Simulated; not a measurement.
# ZnO: the cost of one run

Computed with an electronic-structure code (DFT PBE, scalar-relativistic, plane waves, PAW, unless a step's input says otherwise).

1 further run of the same task is left out (set aside as unsound or not needed).

## 1. Starting point

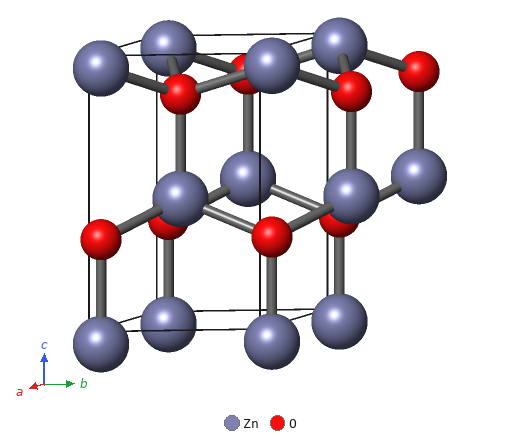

Start, viewed slightly off an axis; zinc blue, oxygen red. 2×2×1 cells are drawn. Atoms on the faces are drawn again on the opposite ones.

Coordinates:

```cif
data_structure
_symmetry_space_group_name_H-M 'P6_3mc'
_symmetry_Int_Tables_number 186
_cell_length_a 3.2795
_cell_length_b 3.2795
_cell_length_c 5.2933
_cell_angle_alpha 90.000
_cell_angle_beta 90.000
_cell_angle_gamma 120.000
_cell_volume 49.30
loop_
_atom_site_label
_atom_site_type_symbol
_atom_site_symmetry_multiplicity
_atom_site_Wyckoff_symbol
_atom_site_fract_x
_atom_site_fract_y
_atom_site_fract_z
_atom_site_occupancy
Zn1 Zn 2 b 0.33333 0.66667 0.49997 1
O1 O 2 b 0.66667 0.33333 0.37904 1
```

This cell was relaxed beforehand with the same method: volume 12.33 Å³/atom, gap on the mesh 0.74 eV.

## 2. Building the cluster of 6 host atoms, cut as a sphere about cell point 1/4

The cluster is cut from the relaxed crystal and set in a periodic box with vacuum round it. Its excess energy counts from the bulk, -1943.4233 eV an atom.

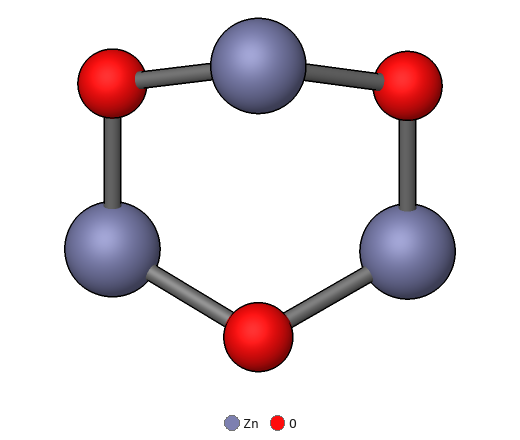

The cell before any run, seen from a chosen angle (zinc blue, oxygen red). The box is not drawn.

## 3. The relaxation run

Input file input.yaml:

```yaml
crystal:
  lattice:
    - [10.1, 0.0, 0.0]
    - [0.0, 11.6, 0.0]
    - [0.0, 0.0, 12.4]
  atoms:
    - { symbol: Zn, position: [0.4188243471, 0.3775807252, 0.4190910912], spin: 0.4 }
    - { symbol: Zn, position: [0.5811756529, 0.6224192748, 0.4190910912], spin: 0.4 }
    - { symbol: Zn, position: [0.4188243471, 0.5408064249, 0.6325313993], spin: 0.4 }
    - { symbol: O, position: [0.4188243471, 0.5408064249, 0.3674686007], spin: 0.4 }
    - { symbol: O, position: [0.4188243471, 0.3775807252, 0.5809089088], spin: 0.4 }
    - { symbol: O, position: [0.5811756529, 0.6224192748, 0.5809089088], spin: 0.4 }
basis:
  ecutwfc: 420
kpoints:
  mp_grid: { grid: [1, 1, 1] }
hamiltonian:
  xc: pbe
scf:
  occupations: { method: gaussian, width: 0.05 }
output:
  forces: true
  eigenvalues: true
  populations: true
  write_density: true
  write_potential: true
  elf: true
  volumetric_format: npy
magnetization:
  spin_polarized: true
relax:
  adjacent_minimum: "off"
  f_tol: 0.03
  max_steps: 40
```

Run with:

```sh
$ dft run input.yaml --threads 4 --pin off --max-ram 11264MiB --backend cpu --events-out ev --progress --plain --runs-dir out
```

Q: Estimate wall time and peak memory on 4 threads of Arm Neoverse V1, shared host.

About 42 s, with a peak of 1.2 GiB.
